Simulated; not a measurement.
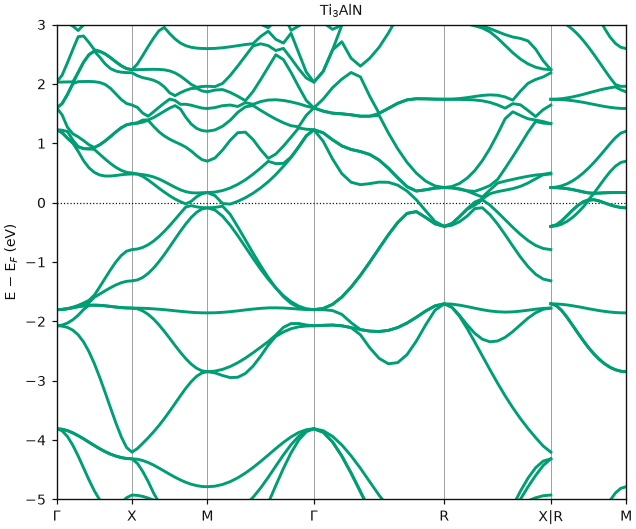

Band structure. Energies are counted from the Fermi level.

Q: What lattice type does the k path imply?

A: A simple cubic lattice: the path Γ–X–M–Γ–R–X|R–M runs through the special points of its Brillouin zone.

Input of the run:

```
crystal:
  lattice:
    - [4.1266695298, 0.0, 0.0]
    - [0.0, 4.1266695298, 0.0]
    - [0.0, 0.0, 4.1266695298]
  atoms:
    - { symbol: Ti, position: [0.5, 0.0, 0.5] }
    - { symbol: Ti, position: [0.5, 0.5, 0.0] }
    - { symbol: Ti, position: [0.0, 0.5, 0.5] }
    - { symbol: Al, position: [0.0, 0.0, 0.0] }
    - { symbol: "N", position: [0.5, 0.5, 0.5] }
basis:
  ecutwfc: 420
kpoints:
  mp_grid: { grid: [10, 10, 10] }
  band_path:
    path:
      - [[0.0, 0.0, 0.0], [0.0, 0.5, 0.0], [0.5, 0.5, 0.0], [0.0, 0.0, 0.0], [0.5, 0.5, 0.5], [0.0, 0.5, 0.0]]
      - [[0.5, 0.5, 0.5], [0.5, 0.5, 0.0]]
    npoints: 14
hamiltonian:
  xc: pbesol
scf:
  occupations: { method: gaussian, width: 0.1 }
  n_extra_bands: 12
output:
  forces: true
  stress: true
  eigenvalues: true
  populations: true
  dos: { projected: true, de: 0.02, nscf_kmesh: { grid: [15, 15, 15] } }
  bader: true
  write_density: true
  write_potential: true
  elf: true
  volumetric_format: npy
```

Command:
```bash
dft run input.yaml --threads 1 --pin off --max-ram 2560MiB --backend cpu --events-out ev --progress --plain --runs-dir out
```

Q: Is there a gap at the Fermi level?

A: A metal: bands cross the Fermi level along this path.

Q: Which levels at Γ lie nearest to the Fermi level?

A: At Γ the nearest levels lie 1.80 eV below and 1.23 eV above the Fermi level.

Q: By band count a gap could open at this filling. What closes it?

A: The last band that the electron count would fill rises to 0.05 eV above the Fermi level between R and M, leaving holes there, and the next band dips to 0.40 eV below it at R, holding electrons: an overlap of 0.45 eV.

Timing: the PBEsol single point behind this (5 atoms in its input) took 38 s on one thread of Intel Xeon 6975P-C (Granite Rapids), with a peak memory of 0.49 GiB. The host was shared, and the program was a development build.
